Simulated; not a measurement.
# Neighbours in LaTiO₃, shell by shell

LaTiO₃ (space group I4/mcm, No. 140); a = 5.479 Å and c = 7.948 Å. This is the relaxed structure, by PBEsol.

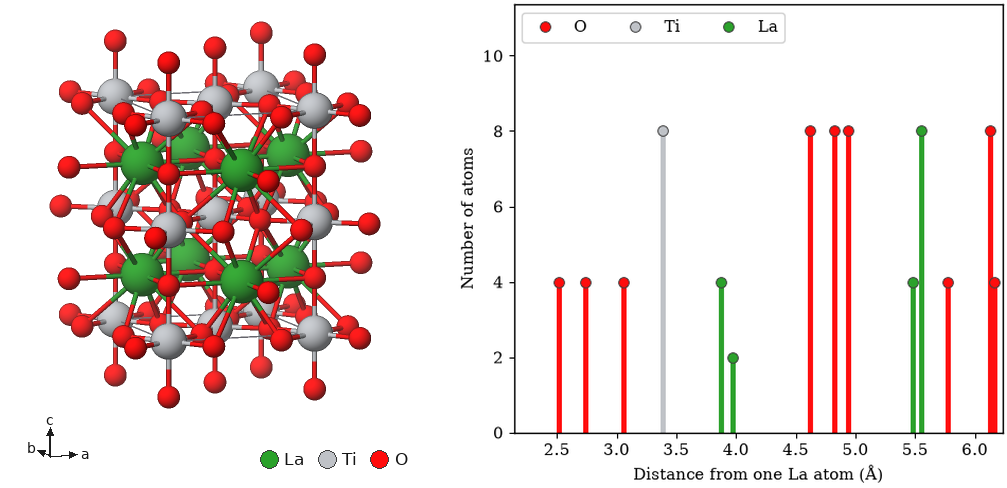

Counting outward from one La, the atoms come in shells: 4 O at 2.52 Å, 4 O at 2.74 Å, 4 O at 3.06 Å and 8 Ti at 3.38 Å. A pair distribution function has its peaks at these distances, each broadened by the atoms' motion. The nearest other La atoms lie 3.87 Å away, 1.54 times as far as the first shell.

| distance (Å) | element | atoms |
| --- | --- | --- |
| 2.518 | O | 4 |
| 2.740 | O | 4 |
| 3.060 | O | 4 |
| 3.384 | Ti | 8 |
| 3.874 | La | 4 |
| 3.974 | La | 2 |
| 4.621 | O | 8 |
| 4.827 | O | 8 |
| 4.937 | O | 8 |
| 5.479 | La | 4 |
| 5.550 | La | 8 |
| 5.774 | O | 4 |
| 6.126 | O | 8 |
| 6.158 | O | 4 |

Measured cost: 14 s on 4 threads of Intel Xeon 6975P-C (Granite Rapids), shared host (cell relaxation, PBEsol, LaTiO3, 10 atoms, k-mesh 10×10×10, cutoff 420 eV).
